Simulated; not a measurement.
# LiO2 (Fm-3m): thermal expansion from first principles, part 2 of 2

Aim: the lattice, expansion, heat capacity and bulk modulus of LiO2 as it warms.

DFT PBE, scalar-relativistic, plane waves, PAW.

So far. Step 2 (A first coarse run): The start is under -3.0 GPa at this level and looks like a metal on this mesh. Step 4 (Relaxing to small residual forces and stress): The residual pressure is -0.0050 GPa, small enough for phonons. The relaxed cell has a = 4.638 Å (conventional setting).

## Step 5: The quasi-harmonic study

Thermal expansion follows from how the free energy of the vibrations (and of the electrons in a metal) changes with strain, so the program makes strained cells, their phonons and a fit in one run.

The input, input.yaml:

```yaml
crystal:
  lattice:
    - [0.0, 2.3187940336, 2.3187940336]
    - [2.3187940336, 0.0, 2.3187940336]
    - [2.3187940336, 2.3187940336, 0.0]
  atoms:
    - { symbol: Li, position: [0.0, 0.0, 0.0] }
    - { symbol: O, position: [0.25, 0.25, 0.25] }
    - { symbol: O, position: [0.75, 0.75, 0.75] }
kpoints:
  mp_grid: { grid: [16, 16, 16] }
hamiltonian:
  xc: pbe
scf:
  occupations: { method: methfessel_paxton, width: 0.15 }
output:
  eigenvalues: true
phonons:
  method: dfpt
  qmesh: [2, 2, 2]
  temperatures: { t_max: 1200.0, t_step: 50 }
  thermal_expansion: {}
```

Started as:

```
$ dft run input.yaml --threads 4 --pin off --max-ram 8192MiB --backend cpu --events-out ev --progress --plain --runs-dir out
```

Numbers of over 12 decimals in the logs are rounded to 6 here.

Log:

```text
The last accepted step is kept in <dir> (removed where the run ends without a failure and the disk answers)
Engine: dft, aarch64-unknown-linux-gnu
Pseudopotentials: kind: paw
Pseudopotential: Li, paw, valence charge 3, recommended cutoff 420 eV (normal), Li.paw
Pseudopotential: O, paw, valence charge 6, recommended cutoff 420 eV (normal), O.paw
Functional definition: PBE
  parameter kappa = 0.804
  parameter beta = 0.066725
  exchange = pbe_x(kappa = kappa, mu = beta*pi^2/3)
  correlation = pbe_c(beta = beta)
Crystal: 3 atoms, lattice volume = 24.935 Å³
Basis set: ecut = 487.2 eV, 609 PW (Γ), exchange–correlation on 48×48×48 points (8 copies of the dense FFT grid, shifted against one another)
Bands: 12, of which v1, the nominal top of the filled ones, is band 8 counted from 1 (7 counted from 0)
Symmetry: 48 space group operations
Space group: Fm-3m (ITA 225), of the structure as read, at distance tolerance 2.9e-5 Å
k-points: 145 of 4096
Non-local potential: Li, projectors of the file, l = 0: 3, l = 1: 2, l = 2: 1
Non-local potential: O, projectors of the file, l = 0: 2, l = 1: 2, l = 2: 1
PAW form: soft (Blöchl's): semilocal exchange-correlation on the pseudo side does not see the compensation charge
PAW one-centre angular grid: Li, 110 points (default); XC on 64 Gauss nodes
PAW one-centre angular grid: O, 110 points (default); XC on 64 Gauss nodes
Initial density: superposition of atomic densities (neutral atoms: chi_scale 0, normalization atom), corrected by the library's trained network
Initial wavefunctions: pseudopotential atomic-orbital guess
Functional: x = pbe(κ = 0.804, μ = 0.219515), c = pbe(β = 0.066725)
SCF iter   1: F=—  HF=-1334.489781 eV  |F-HF|=—  |Δ(HF+E_count)|=         —  Δρ=1.61e-3  dr2=1.51e-4  ethr=1.77e-3  ⟨swp⟩=4.8  Hψ=8634  notcnv=0
preconditioner: auto → LDOS  [metal: Δε(μ)=0.011 eV  Ē_g=17.327 eV  σ=0.150 eV  W_gap=0.06  n_scr=8 (ndim 8)  ℏωp=26.8 eV  f_vac=0.013  D(μ)=2.42/eV (n_scr^D=26)  β→1.0]
SCF iter   2: F=—  HF=-1334.489849 eV  |F-HF|=—  |Δ(HF+E_count)|=   6.75e-5  S|Δr|=    0.00e0  Δρ=7.46e-4  dr2=7.95e-5  ethr=1.01e-6  ⟨swp⟩=2.1  Hψ=3991  notcnv=0
SCF iter   3: F=—  HF=-1334.489992 eV  |F-HF|=—  |Δ(HF+E_count)|=   1.43e-4  S|Δr|=    0.00e0  Δρ=2.66e-4  dr2=1.32e-5  ethr=5.30e-7  ⟨swp⟩=2.5  Hψ=2614  notcnv=0
SCF iter   4: F=—  HF=-1334.489989 eV  |F-HF|=—  |Δ(HF+E_count)|=   3.39e-6  S|Δr|=    0.00e0  Δρ=3.27e-5  dr2=5.11e-8  ethr=8.80e-8  ⟨swp⟩=2.0  Hψ=2460  notcnv=0
SCF iter   5: F=—  HF=-1334.489989 eV  |F-HF|=—  |Δ(HF+E_count)|=   1.87e-7  S|Δr|=    0.00e0  Δρ=6.92e-6  dr2=8.07e-9  ethr=3.41e-10  ⟨swp⟩=2.0  Hψ=2814  notcnv=0
[...]
Free energy (F): -1334.489989 eV
Harris-Foulkes:  -1334.489989 eV  (|F-HF|=2.27e-12)
Internal energy: -1334.489017 eV  (E = F + TS)
E sigma→0 (E₀):  -1334.489746 eV
Entropy (-TS):   -0.000972 eV (-0.324 meV/atom)
Fermi energy:    3.232425 eV
--- Per-component energies (eV) ---
  E_band       = -124.312498
  E_kinetic    = 360.855474
  E_local      = -694.157262  (includes V_loc(G=0)·N_el)
  E_nonlocal   = 64.700250
  E_hartree    = 211.099880
  E_xc         = -155.154256
  E_vxc        = -197.845173  (∫ρ·V_xc dr)
  E_paw        = -333.830290  (= ΣΔE_a)
  E_vpaw       = -80.067720  (= ΣTr[D̂ρ^β])
  E_aug_tail   = 0.002217  (compensation charges beyond the density's cutoff)
  E_ewald      = -788.005030
  E_smearing   = -0.000972  (= −TS)
  E_closure    = -0.000000  (closes the sum)
  Σ components = -1334.489989   (vs F -1334.489989, Δ=0.00e0)
--- Forces (eV/Å), atoms counted from 1 ---
  atom   1  Li    -0.00000000     0.00000000     0.00000000
  atom   2  O     -0.00000000    -0.00000000    -0.00000000
  atom   3  O      0.00000000    -0.00000000    -0.00000000
  max |Σ_I F_I| component: 4.05e-18 eV/Å
--- Stress (GPa, compression-positive) ---
       -0.060949       0.000000      -0.000000
        0.000000      -0.060949      -0.000000
        0.000000      -0.000000      -0.060949
  P = ⅓ Tr σ = -0.0609 GPa (-0.609 kbar)
--- Band table (eV; the first three rows and the last of 145) ---
  k-point 0: bands = [... 4 lower, 0.6361, 0.6361, 3.4003, 3.4003, 3.4003, 14.7303, 17.2576, 17.2576]
  k-point 1: bands = [... 4 lower, 0.6473, 0.6473, 3.3478, 3.3543, 3.3543, 14.7519, 17.3506, 17.3506]
  k-point 2: bands = [... 4 lower, 0.6818, 0.6818, 3.1938, 3.2214, 3.2214, 14.8589, 17.6236, 17.6236]
  k-point 144: bands = [... 4 lower, -1.0100, 1.4983, 1.4983, 4.2836, 4.3281, 17.2997, 20.0215, 20.0215]
── thermal expansion: 3 new cells, 3 in all ──
thermal expansion: relaxation of cell 2
thermal expansion: relaxation of cell 3
── thermal expansion: 2 new cells, 5 in all ──
thermal expansion: relaxation of cell 4
thermal expansion: lower-state search of cell 4
thermal expansion: electrons of cell 4
thermal expansion: phonons of cell 4
WARN: thermal expansion: vibrations_at_or_below_zero in the phonons of 1 cell: 4
this run last wrote the structure of step 1 to <dir>
--- Relaxed structure (1 steps of the walk, 1 accepted, 0 SCFs on fresh bases) ---
  F+E_penalty+E_count = -1334.48998880 eV   max|allowed force component| = 1.735e-18 eV/Å
  atoms:
    - { symbol: Li, position: [0.0, 0.0, 0.0] }
    - { symbol: O, position: [0.25, 0.25, 0.25] }
    - { symbol: O, position: [0.75, 0.75, 0.75] }
--- Thermal expansion: 5 cells in 2 rounds, 0 GPa ---
  no lower state was reached at cell 4; its state was not examined: fill_not_monotonic
  not told: vibrations stand at or below zero in cell 4 (2.500 modes a cell, the lowest at -374.8 cm⁻¹): the crystal is at no minimum there, or its k-points are too few: type the crystal that it becomes, another pressure, or a denser kpoints.mp_grid, in a new run
  vibrations_at_or_below_zero in the phonons of 1 cell: 4
Error: vibrations stand at or below zero in cell 4 (2.500 modes a cell, the lowest at -374.8 cm⁻¹): the crystal is at no minimum there, or its k-points are too few: type the crystal that it becomes, another pressure, or a denser kpoints.mp_grid, in a new run
[key lines of the parts left out:]
SCF converged after 7 iterations
```

The job ended after 81 s (4 threads of Arm Neoverse V1, shared host; peak memory 1.2 GiB).

The run ended with an error.

The program's message: “vibrations stand at or below zero in cell 4 (2.500 modes a cell, the lowest at -374.8 cm⁻¹): the crystal is at no minimum there, or its k-points are too few: type the crystal that it becomes, another …”

## Step 6: Phonons of the refused cell

The study refused this cell, so its phonons are run alone to see which modes are imaginary.

Changes to input.yaml since step 5:

```diff
@@ -20,3 +20,7 @@
   qmesh: [2, 2, 2]
-  temperatures: { t_max: 1200.0, t_step: 50 }
-  thermal_expansion: {}
+  temperatures: { t_max: 1000, t_step: 50 }
+  qpath:
+    path:
+      - [[0.0, 0.0, 0.0], [0.5, 0.0, 0.5], [0.625, 0.25, 0.625]]
+      - [[0.375, 0.375, 0.75], [0.0, 0.0, 0.0], [0.5, 0.5, 0.5], [0.5, 0.25, 0.75], [0.5, 0.0, 0.5]]
+    npoints: 10
```

Log:

```text
[...]
Crystal: 3 atoms, lattice volume = 24.935 Å³
Basis set: ecut = 420 eV, 531 PW (Γ), exchange–correlation on 48×48×48 points (8 copies of the dense FFT grid, shifted against one another)
Bands: 12, of which v1, the nominal top of the filled ones, is band 8 counted from 1 (7 counted from 0)
Symmetry: 48 space group operations
k-points: 145 of 4096
[...]
SCF iter   1: F=—  HF=-1334.479156 eV  |F-HF|=—  |Δ(HF+E_count)|=         —  Δρ=1.09e-3  dr2=8.37e-5  ethr=1.77e-3  ⟨swp⟩=4.8  Hψ=8580  notcnv=0
[...]
SCF iter   7: F=-1334.479208 eV  HF=-1334.479208 eV  |F-HF|=6.82e-13  |Δ(HF+E_count)|=  3.18e-12  S|Δr|=    0.00e0  Δρ=6.52e-8  dr2=4.55e-13  ethr=1.00e-12  ⟨swp⟩=3.7  Hψ=7494  notcnv=0
SCF 1 converged in 7 iterations: F = -1334.479208 eV  dr2 = 4.55e-13
[...]
phonons: the bands overlap, so this run is a metal and interpolates without the dipole-dipole term. If the crystal is really an insulator or semiconductor, its LO-TO splitting is missing
NSCF: frozen V_eff on 145 k-points
[...]
DFPT response loops at q = (0, 0, 0) (fractional): preconditioner auto → Kerker (q_TF=auto, 2.507 Å⁻¹) (partly filled bands, converged f_vac=0.015); β = 1.00, the filter's whole step (`scf.mixing.beta` (0.50) is not read by the response loops under this deck's `scf.mixing.preconditioner`; to damp them name `kerker` or `kerker_dos`, under which they read `scf.mixing.beta`, and type it under 1.00, their step now; both keys bind the ground state too); Broyden in place of MSR1
[...]
SCF converged after 7 iterations
[...]
Free energy (F): -1334.479208 eV
[...]
Internal energy: -1334.478232 eV  (E = F + TS)
E sigma→0 (E₀):  -1334.478964 eV
Entropy (-TS):   -0.000975 eV (-0.325 meV/atom)
Fermi energy:    3.231195 eV
[...]
--- Band table (eV; the first three rows and the last of 145) ---
  k-point 0: bands = [... 4 lower, 0.6342, 0.6342, 3.3980, 3.3980, 3.3980, 14.7289, 17.2584, 17.2584]
  k-point 1: bands = [... 4 lower, 0.6458, 0.6458, 3.3455, 3.3520, 3.3520, 14.7505, 17.3513, 17.3513]
  k-point 2: bands = [... 4 lower, 0.6809, 0.6809, 3.1917, 3.2192, 3.2192, 14.8577, 17.6243, 17.6243]
  k-point 144: bands = [... 4 lower, -1.0106, 1.4971, 1.4971, 4.2821, 4.3266, 17.2995, 20.0208, 20.0208]
--- Phonons (Γ-DFPT): 2 representative perturbations + reference (Σ response iterations 7) ---
  ASR residual: 3.665e-4 → 0.000e0 eV/Å²; symmetrization residual: 4.521e-8 eV/Å²
  ASR residual per site (eV/Å²): 3.67e-4 1.50e-4 1.50e-4
  Γ frequencies (cm⁻¹): 0.00 0.00 0.00 370.08 370.08 370.08 454.51 454.51 454.51
--- Phonons (arbitrary-q DFPT): 3 irreducible q on the 2×2×2 mesh ---
  q = [0.0000, 0.0000, 0.0000] (star 1, of the zone-centre solve; hermiticity 1.77e-8, symmetrization 1.48e-13): -0.00 -0.00 0.00 370.08 370.08 370.08 454.51 454.51 454.51
  q = [0.0000, 0.0000, -0.5000] (star 4, 2 solved perturbations on 1098 of 4096 k-point pairs; hermiticity 2.15e-8, symmetrization 1.44e-13): -373.97 -373.97 -327.90 -327.90 -68.75 277.20 462.84 462.84 501.22
  q = [0.0000, -0.5000, -0.5000] (star 3, 4 solved perturbations in 1940 linear systems a pass and spin channel, the states on 621 of 4096 k-point pairs; hermiticity 9.02e-9, symmetrization 8.84e-14): 197.70 197.70 274.78 274.78 277.95 338.69 431.28 507.85 507.85
  sum rule: each row above includes the acoustic sum rule's correction from the zone centre's row sums; it moved no ω² by more than (3.79 cm⁻¹)²
  mesh force constants: q→R imaginary residual 4.48e-17; ASR residual 3.665e-4 → 0.000e0 eV/Å²; symmetrization residual 2.665e-15 eV/Å²
  interpolated dispersion: 62 rows × 9 modes
  density of states and harmonic sums: on the 24×24×24 q-mesh, interpolated from the force constants of a 2×2×2 supercell (no non-analytic term)
  largest difference from the sums on the solved wave vectors: F 1.23e-1 eV, S 1.26e-4 and C_V 6.29e-5 eV/K
  zero-point energy: 0.126779 eV/cell   skipped modes (ω ≤ 0): 1123, of them read as no rigid motion or as one in doubt: 1120 (2.822e0 modes/cell left out, lowest -373.97 cm⁻¹)   left out of the sums: 3.14e-1 of the cell's modes: C_V's classical limit lies that fraction below 3 k_B per atom; for a crystal, a wire or a layer, F and S can be off by more, and a phonons.interpolated_qmesh denser along its periods is the remedy for the sampling
```

Wall time 43 s (4 threads); peak memory 1.1 GiB; 2.8 min of CPU time.

This step gave:

| Quantity | Value |
| --- | --- |
| lowest frequency on the path | -374.0 cm⁻¹ |
| point group | m-3m |
| highest frequency | 507.9 cm⁻¹ |

No LO-TO term. The phonon branches at the labelled points (cm⁻¹):

| point | branch 1 | branch 2 | branch 3 | branch 4 | branch 5 | branch 6 | branch 7 | branch 8 | branch 9 |
| --- | --- | --- | --- | --- | --- | --- | --- | --- | --- |
| Γ | 0 | 0 | 0 | 370 | 370 | 370 | 454 | 454 | 454 |
| X | 198 | 198 | 275 | 275 | 278 | 339 | 431 | 508 | 508 |
| U | -169 | -55 | 103 | 198 | 236 | 250 | 464 | 487 | 501 |
| jump to K | -169 | -55 | 103 | 198 | 236 | 250 | 464 | 487 | 501 |
| Γ | 0 | 0 | 0 | 370 | 370 | 370 | 454 | 454 | 454 |
| L | -374 | -374 | -328 | -328 | -69 | 277 | 463 | 463 | 501 |
| W | -147 | 86 | 86 | 207 | 221 | 233 | 474 | 474 | 503 |
| X | 198 | 198 | 275 | 275 | 278 | 339 | 431 | 508 | 508 |

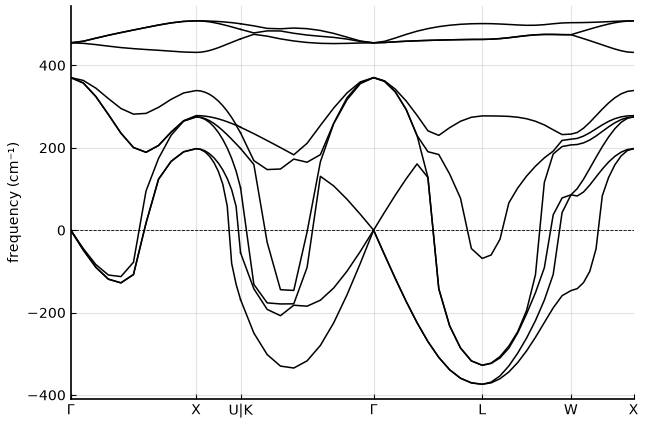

Phonon branches along the path.

The phonon density of states has structure finer than the step of the table below, so its rows give means over 50 cm⁻¹, whole bins alone (the curve runs from -375 to 505 cm⁻¹). Peaks (cm⁻¹: height): -185.0: 0.0130, 265.0: 0.0216, 465.0: 0.0515, 495.0: 0.0759.

Tetrahedra on 24 24 24, mean over bins of 10 cm⁻¹. Phonon density of states against wavenumber; means over each step:

| wavenumber (cm⁻¹) | phonon density of states (1/cm⁻¹/cell) |
| --- | --- |
| -350 | 0.00446 |
| -300 | 0.00891 |
| -250 | 0.0102 |
| -200 | 0.0121 |
| -150 | 0.0106 |
| -100 | 0.00560 |
| -50 | 0.00322 |
| 0 | 0.00293 |
| 50 | 0.00361 |
| 100 | 0.00717 |
| 150 | 0.0122 |
| 200 | 0.0141 |
| 250 | 0.0192 |
| 300 | 0.00487 |
| 350 | 7.6e-4 |
| 400 | 0 |
| 450 | 0.0269 |

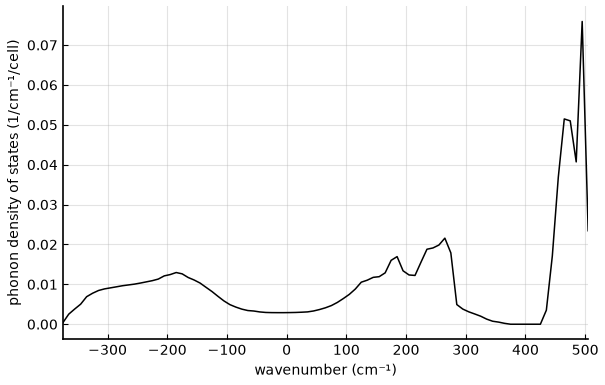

Phonon density of states, plotted against wavenumber.

No LO-TO term. Modes at Γ, with each element's share of the kinetic energy:

| mode | frequency (cm⁻¹) | symmetry | Li % | O % |
| --- | --- | --- | --- | --- |
| 1 | 0.0 | T1u | 18 | 82 |
| 2 | 0.0 | T1u | 18 | 82 |
| 3 | 0.0 | T1u | 18 | 82 |
| 4 | 370.1 | T2g | 0 | 100 |
| 5 | 370.1 | T2g | 0 | 100 |
| 6 | 370.1 | T2g | 0 | 100 |
| 7 | 454.5 | T1u | 82 | 18 |
| 8 | 454.5 | T1u | 82 | 18 |
| 9 | 454.5 | T1u | 82 | 18 |

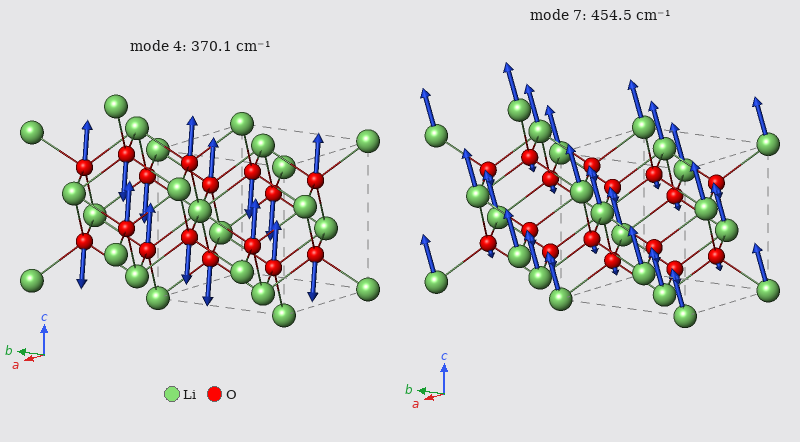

Displacement patterns of modes 4 and 7 at Γ; arrows are exaggerated. 1×2×1 conventional cells are drawn. Some periodic images of atoms are drawn too.

Lowest modes at the softest wavevector of the mesh; phase exp(i q.(R + tau)). The modes at q = (0.000, 0.000, 0.500) (shares of kinetic energy by element, %) (negative means imaginary):

| mode | frequency (cm⁻¹) | Li % | O % |
| --- | --- | --- | --- |
| 1 | -374.0 | 10 | 90 |
| 2 | -374.0 | 10 | 90 |
| 3 | -327.9 | 0 | 100 |
| 4 | -327.9 | 0 | 100 |
| 5 | -68.7 | 20 | 80 |
| 6 | 277.2 | 0 | 100 |

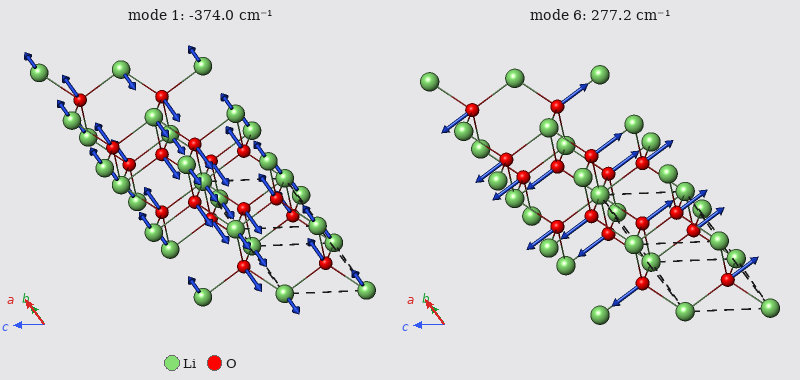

Displacement patterns of modes 1 and 6 at q = (0.000, 0.000, 0.500); arrows are exaggerated. 2×2×2 cells are drawn. The axes are those of the cell as run, not the conventional ones. Some periodic images of atoms are drawn too.

The modes has structure finer than the step of the table below, so its rows give means over 100 cm⁻¹, whole bins alone (the curve runs from -383 to 533 cm⁻¹). Peaks (cm⁻¹: height): Li 492.5: 0.0443; O -210.4: 0.0121, 187.2: 0.0156, 262.1: 0.0198, 492.5: 0.0127.

Phonopy on the run's constants, 21x21x21 mesh, Gaussian sigma 6.5 cm⁻¹. Modes against wavenumber; means over each step; values in 1/cm⁻¹/cell:

| wavenumber (cm⁻¹) | Li | O |
| --- | --- | --- |
| -300 | 7.9e-4 | 0.00777 |
| -200 | 0.00104 | 0.0106 |
| -100 | 6.8e-4 | 0.00589 |
| 0 | 2.0e-4 | 0.00143 |
| 100 | 0.00102 | 0.00689 |
| 200 | 0.00111 | 0.0140 |
| 300 | 3.4e-4 | 0.00747 |
| 400 | 0.00241 | 3.3e-4 |

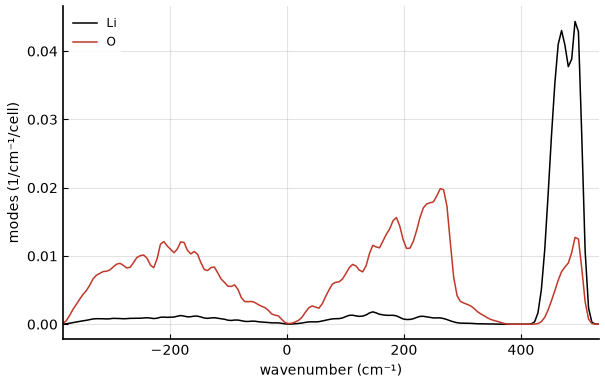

Modes against wavenumber.

The lowest solved frequency is -374 cm⁻¹, so the cell is unstable here and gives no valid free energy.

## Step 7: Summary of results

```json
{"lowest frequency at the solved wavevectors": "-374 cm⁻¹"}
```

**Reading.** With imaginary harmonic modes at the relaxed cell the quasi-harmonic free energy is undefined, so no expansion is obtained for this phase at this level. The softest solved mode is 374i cm⁻¹ at q = (0, 0, -0.5), and 1 of 3 solved wavevectors carry a mode beyond 8i cm⁻¹. The starting cell comes from a crystallographic database, so the instability may belong to the level of theory or to the 0 K harmonic picture and not to the crystal. The q-mesh is coarse, so only a few wavevectors were solved. In a metal soft modes also hang on the k-mesh and the smearing, which were not converged here. The cell has an odd number of electrons and the run has no spin polarisation, so it is forced to be a metal; the real compound may order or distort.

[Logs are printed without paths, hosts, clocks, repeated set-up lines and the standing remarks that a program may print on its own settings, such as how far it seeks lower states.]

[Hosts, paths, dates, database ids (printed as entryN), source tags and the programs' standing remarks are cut or masked in the printed files.]

[A step with changed settings may run another functional than the one named; its input shows which.]
